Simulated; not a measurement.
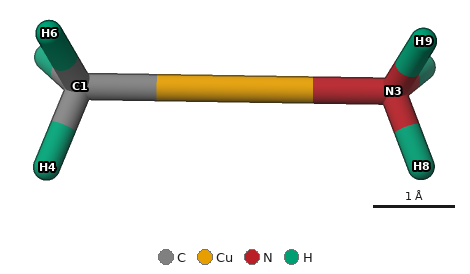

*The input geometry (stick view, seen at a tilt; atoms are numbered from 1 in the order of the input). Sticks mark near contacts.*

**CH$_{6}$CuN: molecular dynamics (part 1 of 2)**

System: CH$_{6}$CuN.
Method: RKS revPBE-d3bj/6-31G*.

The geometry comes from this level: PBE0-D4/def2-TZVP. Figures and captions count atoms from 1; the log counts them from 0 in places.

Input file
```yaml
crystal:
  periodic: [false, false, false]
  atoms:
    - {symbol: C, position_ang: [-0.894024, 1.333608, -1.048179]}
    - {symbol: Cu, position_ang: [-0.001400, 0.010711, -0.014272]}
    - {symbol: N, position_ang: [0.927124, -1.364042, 1.060132]}
    - {symbol: H, position_ang: [-1.741293, 0.906557, -1.596087]}
    - {symbol: H, position_ang: [-0.219589, 1.786605, -1.783286]}
    - {symbol: H, position_ang: [-1.282072, 2.139283, -0.415132]}
    - {symbol: H, position_ang: [1.889867, -1.476937, 0.759318]}
    - {symbol: H, position_ang: [0.470632, -2.266649, 0.976326]}
    - {symbol: H, position_ang: [0.939255, -1.115438, 2.044080]}
basis:
  gaussian: {orbitals: "6-31G*"}
hamiltonian: {xc: {name: revPBE}, dispersion: d3bj}
md: {timestep: 1 fs, n_steps: 20, ensemble: nvt_langevin, temperature: 1500, initial_velocities: maxwell_boltzmann, friction: 0.01, seed: 771}
```

Machine: 4 threads of Arm Neoverse V2, 23 GiB of memory available, shared host.

Launched with:
```bash
dft run in.yaml --threads 4 --pin off --events-out ev --progress --plain --max-ram 10444MiB
```

Output
```
Functional definition: revPBE
  name "revPBE"
  cite "Zhang & Yang, Phys. Rev. Lett. 80, 890 (1998) doi:10.1103/PhysRevLett.80.890"
  cite "Perdew, Burke & Ernzerhof, Phys. Rev. Lett. 77, 3865 (1996) doi:10.1103/PhysRevLett.77.3865"
  parameter kappa = 1.245
  parameter beta = 0.06672455060314922
  exchange = pbe_x(kappa = kappa, mu = beta*pi^2/3)
  correlation = pbe_c(beta = beta)
985 factors; their error is unknown
mean field evaluation 1: about -47240.5182 eV, gradient 8.0e1 eV
mean field evaluation 2: about -46495.1433 eV, gradient 5.3e2 eV
mean field evaluation 4: about -47252.7205 eV, gradient 3.6e1 eV
mean field evaluation 8: about -47254.1095 eV, gradient 7.8e-2 eV
mean field evaluation 16: about -47254.0727 eV, gradient 2.4e-4 eV
mean field -47254.07268590 eV, -1736.5551412459 hartree, gradient 5.2e-5 eV, S^2 0.000000; 0 other end points of the search recorded, 0 dependent functions left out
the calculation of the forces begins
reference -47254.07274246 eV, -1736.5551433244 hartree; 24, 24 occupied and 54, 54 virtual orbitals, 985 factors
md step     0: t =     0.00 fs  T =  1333.3 K  F+E_penalty+E_count = -47254.40525235 eV  E_kin = 1.551120 eV  (28 SCF iters)
these checks for a lower state are left out or cut short: starts, cluster_reference, orbital_swaps, neighbouring_geometries, increment
985 factors; their error is unknown
mean field -47253.91913860 eV, -1736.5494984867 hartree, gradient 7.1e-6 eV, S^2 0.000000; 0 other end points of the search recorded, 0 dependent functions left out
[... from here on the field's lines of each further geometry are left out, up to the last ...]
md step     1: t =     1.00 fs  T =  1277.3 K  F+E_penalty+E_count = -47254.25124836 eV  E_kin = 1.485892 eV  (32 SCF iters, 3 dispersion substeps)
md step     2: t =     2.00 fs  T =   886.7 K  F+E_penalty+E_count = -47253.86421767 eV  E_kin = 1.031492 eV  (31 SCF iters, 3 dispersion substeps)
md step     3: t =     3.00 fs  T =   813.3 K  F+E_penalty+E_count = -47253.56874570 eV  E_kin = 0.946101 eV  (32 SCF iters, 3 dispersion substeps)
md step     4: t =     4.00 fs  T =   772.5 K  F+E_penalty+E_count = -47253.41467360 eV  E_kin = 0.898649 eV  (32 SCF iters, 3 dispersion substeps)
md step     5: t =     5.00 fs  T =   753.0 K  F+E_penalty+E_count = -47253.35639486 eV  E_kin = 0.875954 eV  (32 SCF iters, 3 dispersion substeps)
md step     6: t =     6.00 fs  T =   811.6 K  F+E_penalty+E_count = -47253.39991288 eV  E_kin = 0.944162 eV  (31 SCF iters, 3 dispersion substeps)
md step     7: t =     7.00 fs  T =   817.0 K  F+E_penalty+E_count = -47253.49527212 eV  E_kin = 0.950505 eV  (31 SCF iters, 3 dispersion substeps)
md step     8: t =     8.00 fs  T =   895.1 K  F+E_penalty+E_count = -47253.52739088 eV  E_kin = 1.041306 eV  (31 SCF iters, 3 dispersion substeps)
md step     9: t =     9.00 fs  T =   929.0 K  F+E_penalty+E_count = -47253.46741858 eV  E_kin = 1.080704 eV  (31 SCF iters, 3 dispersion substeps)
md step    10: t =    10.00 fs  T =  1086.5 K  F+E_penalty+E_count = -47253.59709722 eV  E_kin = 1.263959 eV  (31 SCF iters, 3 dispersion substeps)
md step    11: t =    11.00 fs  T =  1465.8 K  F+E_penalty+E_count = -47253.96694066 eV  E_kin = 1.705269 eV  (31 SCF iters, 3 dispersion substeps)
md step    12: t =    12.00 fs  T =  1493.5 K  F+E_penalty+E_count = -47254.08871205 eV  E_kin = 1.737398 eV  (30 SCF iters, 3 dispersion substeps)
md step    13: t =    13.00 fs  T =  1458.0 K  F+E_penalty+E_count = -47253.89155946 eV  E_kin = 1.696204 eV  (32 SCF iters, 3 dispersion substeps)
md step    14: t =    14.00 fs  T =  1192.2 K  F+E_penalty+E_count = -47253.63393878 eV  E_kin = 1.386899 eV  (31 SCF iters, 3 dispersion substeps)
md step    15: t =    15.00 fs  T =   945.1 K  F+E_penalty+E_count = -47253.46807821 eV  E_kin = 1.099529 eV  (31 SCF iters, 3 dispersion substeps)
md step    16: t =    16.00 fs  T =   878.0 K  F+E_penalty+E_count = -47253.42657165 eV  E_kin = 1.021359 eV  (31 SCF iters, 3 dispersion substeps)
md step    17: t =    17.00 fs  T =  1000.5 K  F+E_penalty+E_count = -47253.49301629 eV  E_kin = 1.163867 eV  (31 SCF iters, 3 dispersion substeps)
md step    18: t =    18.00 fs  T =  1119.0 K  F+E_penalty+E_count = -47253.62668715 eV  E_kin = 1.301767 eV  (30 SCF iters, 3 dispersion substeps)
md step    19: t =    19.00 fs  T =  1172.6 K  F+E_penalty+E_count = -47253.72004282 eV  E_kin = 1.364108 eV  (30 SCF iters, 3 dispersion substeps)
the calculation of the forces begins
reference -47253.39201076 eV, -1736.5301268960 hartree; 24, 24 occupied and 54, 54 virtual orbitals, 985 factors
985 factors; their error is unknown
mean field evaluation 192: about -47253.3920 eV, gradient 2.1e-2 eV
mean field -47253.39195227 eV, -1736.5301247465 hartree, gradient 2.3e-5 eV, S^2 0.000000; 1 other end points of the search recorded, 0 dependent functions left out
the calculation of the forces begins
reference -47253.39201076 eV, -1736.5301268960 hartree; 24, 24 occupied and 54, 54 virtual orbitals, 985 factors
md step    20: t =    20.00 fs  T =  1167.2 K  F+E_penalty+E_count = -47253.72892063 eV  E_kin = 1.357894 eV  (30 SCF iters, 3 dispersion substeps)
```

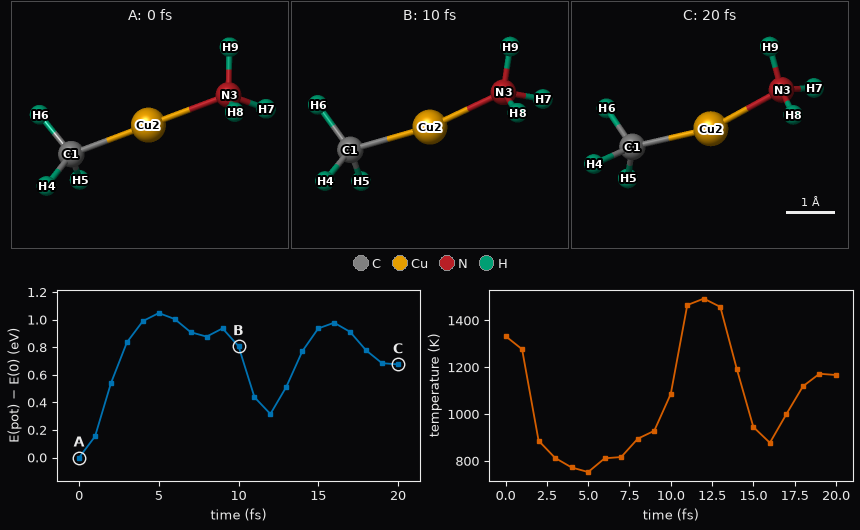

*Frames of the molecular dynamics (ball-and-stick, seen at a tilt) above the curves, on which the letters mark them.*

The trajectory kept here has 21 frames over 20 fs. The temperature starts at 1333 K, ranges from 753 to 1493 K and averages 1180 K over the second half. The potential energy ends 0.676 eV above its first value. After an unweighted best fit of the last frame on the first, the root-mean-square displacement is 0.31 Å.

```
Total energy: -47253.72897912 eV, -1736.5425102547 hartree
Atom 0 at    -0.803699     1.428760    -0.976104 Å, force     0.297347     2.774325    -0.289225 eV/Å
Atom 1 at    -0.001635    -0.006974    -0.097626 Å, force    -0.432362     1.521832    -0.432002 eV/Å
Atom 2 at     0.795607    -1.131685     1.137701 Å, force    -1.656481     0.180466    -1.944199 eV/Å
Atom 3 at    -1.918756     1.391836    -1.128821 Å, force     0.442080     0.056905     0.222616 eV/Å
Atom 4 at    -0.427814     1.796720    -1.960616 Å, force     0.021907    -1.197384    -0.656028 eV/Å
Atom 5 at    -0.570830     2.584849    -0.624192 Å, force    -0.685444    -2.312670     0.724913 eV/Å
Atom 6 at     1.760467    -1.133978     0.978990 Å, force     2.446969    -0.651307    -0.370114 eV/Å
Atom 7 at     0.344212    -2.027370     1.033329 Å, force     0.122810    -1.105900     0.296511 eV/Å
Atom 8 at     0.642731    -0.749491     2.022313 Å, force    -0.556827     0.733733     2.447527 eV/Å
Dipole moment:     0.514389    -0.817947     0.727724 e Å
```

Trajectory as extended XYZ (Å, eV, eV/Å), 21 frames, from step=0 to step=20
```
9
Properties=species:S:1:pos:R:3:forces:R:3 step=0 time_fs=0.0 energy=-47254.40525 temperature=1333.3
C    -0.8940    1.3336   -1.0482    0.7891  -1.1695   0.9139
Cu   -0.0014    0.0107   -0.0143   -0.0845   0.1253  -0.0979
N     0.9271   -1.3640    1.0601   -0.8140   1.2052  -0.9420
H    -1.7413    0.9066   -1.5961   -0.3521  -0.0697  -0.2551
H    -0.2196    1.7866   -1.7833    0.1827   0.2395  -0.3213
H    -1.2821    2.1393   -0.4151   -0.1905   0.3635   0.1597
H     1.8899   -1.4769    0.7593    0.6371  -0.1446  -0.1234
H     0.4706   -2.2666    0.9763   -0.2264  -0.6250   0.0082
H     0.9393   -1.1154    2.0441    0.0584   0.0752   0.6581
9
Properties=species:S:1:pos:R:3:forces:R:3 step=1 time_fs=1.0 energy=-47254.25125 temperature=1277.3
C    -0.8996    1.3459   -1.0415    2.2221  -2.4764  -1.7402
Cu    0.0007    0.0061   -0.0177   -0.1285   0.2153  -0.1044
N     0.9110   -1.3482    1.0700    1.0227   0.9716  -0.8266
H    -1.7567    0.8922   -1.6004    0.2191   0.3113   0.0800
H    -0.1543    1.7761   -1.8398   -1.2190  -0.3614   1.1222
H    -1.2587    2.0998   -0.4115   -0.7614   1.8373   1.0627
H     1.9119   -1.5064    0.7898   -0.5322   0.2709   0.0086
H     0.5019   -2.2743    0.9632   -0.4684  -0.4666   0.3844
H     0.9871   -1.0865    2.0670   -0.3545  -0.3020   0.0131
9
Properties=species:S:1:pos:R:3:forces:R:3 step=2 time_fs=2.0 energy=-47253.86422 temperature=886.7
C    -0.9018    1.3568   -1.0359    2.9429  -3.7067  -3.4768
Cu    0.0026    0.0019   -0.0210   -0.1497   0.2977  -0.1032
N     0.8962   -1.3317    1.0784    2.3333   0.3718  -0.4745
H    -1.7676    0.8822   -1.6055    0.6280   0.6237   0.3651
H    -0.1019    1.7607   -1.8898   -1.9749  -0.5042   1.9342
H    -1.2399    2.0768   -0.3991   -1.1201   2.8501   1.7229
H     1.9336   -1.5318    0.8191   -1.3686   0.6620   0.0060
H     0.5293   -2.2876    0.9549   -0.5249   0.0192   0.7012
H     1.0328   -1.0636    2.0920   -0.7661  -0.6137  -0.6749
9
Properties=species:S:1:pos:R:3:forces:R:3 step=3 time_fs=3.0 energy=-47253.56875 temperature=813.3
C    -0.9012    1.3680   -1.0327    2.8679  -3.7439  -3.6064
Cu    0.0039   -0.0016   -0.0242   -0.1681   0.4010  -0.1043
N     0.8825   -1.3147    1.0855    3.1137  -0.3131  -0.1964
H    -1.7713    0.8805   -1.6033    0.7673   0.7910   0.5073
H    -0.0720    1.7357   -1.9272   -2.2739  -0.3850   2.3293
H    -1.2323    2.0810   -0.3686   -0.8761   2.5483   1.3234
H     1.9452   -1.5497    0.8514   -1.7284   0.9453  -0.1582
H     0.5513   -2.2984    0.9486   -0.5536   0.5258   0.9425
H     1.0727   -1.0468    2.1085   -1.1488  -0.7693  -1.0371
9
Properties=species:S:1:pos:R:3:forces:R:3 step=4 time_fs=4.0 energy=-47253.41467 temperature=772.5
C    -0.8976    1.3789   -1.0321    2.3237  -2.8572  -2.5880
Cu    0.0044   -0.0043   -0.0278   -0.1916   0.5355  -0.0987
N     0.8699   -1.2959    1.0917    3.5234  -0.9585  -0.0493
H    -1.7708    0.8883   -1.5936    0.7158   0.8185   0.5192
H    -0.0623    1.7028   -1.9508   -2.3288  -0.1455   2.5022
H    -1.2382    2.1076   -0.3254   -0.2201   1.3418   0.1032
H     1.9422   -1.5642    0.8827   -1.7251   1.1553  -0.3994
H     0.5662   -2.3006    0.9415   -0.6302   0.8976   1.1226
H     1.1053   -1.0358    2.1157   -1.4671  -0.7875  -1.1119
9
Properties=species:S:1:pos:R:3:forces:R:3 step=5 time_fs=5.0 energy=-47253.35640 temperature=753.0
C    -0.8909    1.3879   -1.0325    1.6958  -1.9922  -1.3766
Cu    0.0047   -0.0061   -0.0318   -0.2399   0.6799  -0.0693
N     0.8602   -1.2763    1.0975    3.5545  -1.4900   0.0116
H    -1.7692    0.9041   -1.5781    0.5568   0.7362   0.4548
H    -0.0724    1.6617   -1.9556   -2.1758   0.1825   2.4600
H    -1.2506    2.1432   -0.2834    0.4218   0.1974  -1.0556
H     1.9239   -1.5666    0.9115   -1.4036   1.2499  -0.6733
H     0.5750   -2.2943    0.9379   -0.7312   1.1016   1.2071
H     1.1241   -1.0352    2.1178   -1.6784  -0.6653  -0.9586
9
Properties=species:S:1:pos:R:3:forces:R:3 step=6 time_fs=6.0 energy=-47253.39991 temperature=811.6
C    -0.8810    1.3954   -1.0339    0.9812  -1.4411  -0.1879
Cu    0.0048   -0.0069   -0.0356   -0.3220   0.8215  -0.0274
N     0.8541   -1.2574    1.1019    3.0661  -1.9050  -0.0349
H    -1.7670    0.9260   -1.5598    0.3283   0.5879   0.3745
H    -0.1029    1.6163   -1.9413   -1.7087   0.6014   2.0838
H    -1.2603    2.1826   -0.2491    0.9103  -0.6335  -1.8714
H     1.8912   -1.5520    0.9333   -0.7262   1.1759  -0.9572
H     0.5744   -2.2826    0.9409   -0.7927   1.2077   1.1783
H     1.1223   -1.0450    2.1147   -1.7363  -0.4148  -0.5578
```

The run behind this (9 atoms in its input) took 16 s of wall time on 4 threads of Arm Neoverse V2. The machine was shared with other jobs. The program was a development build.
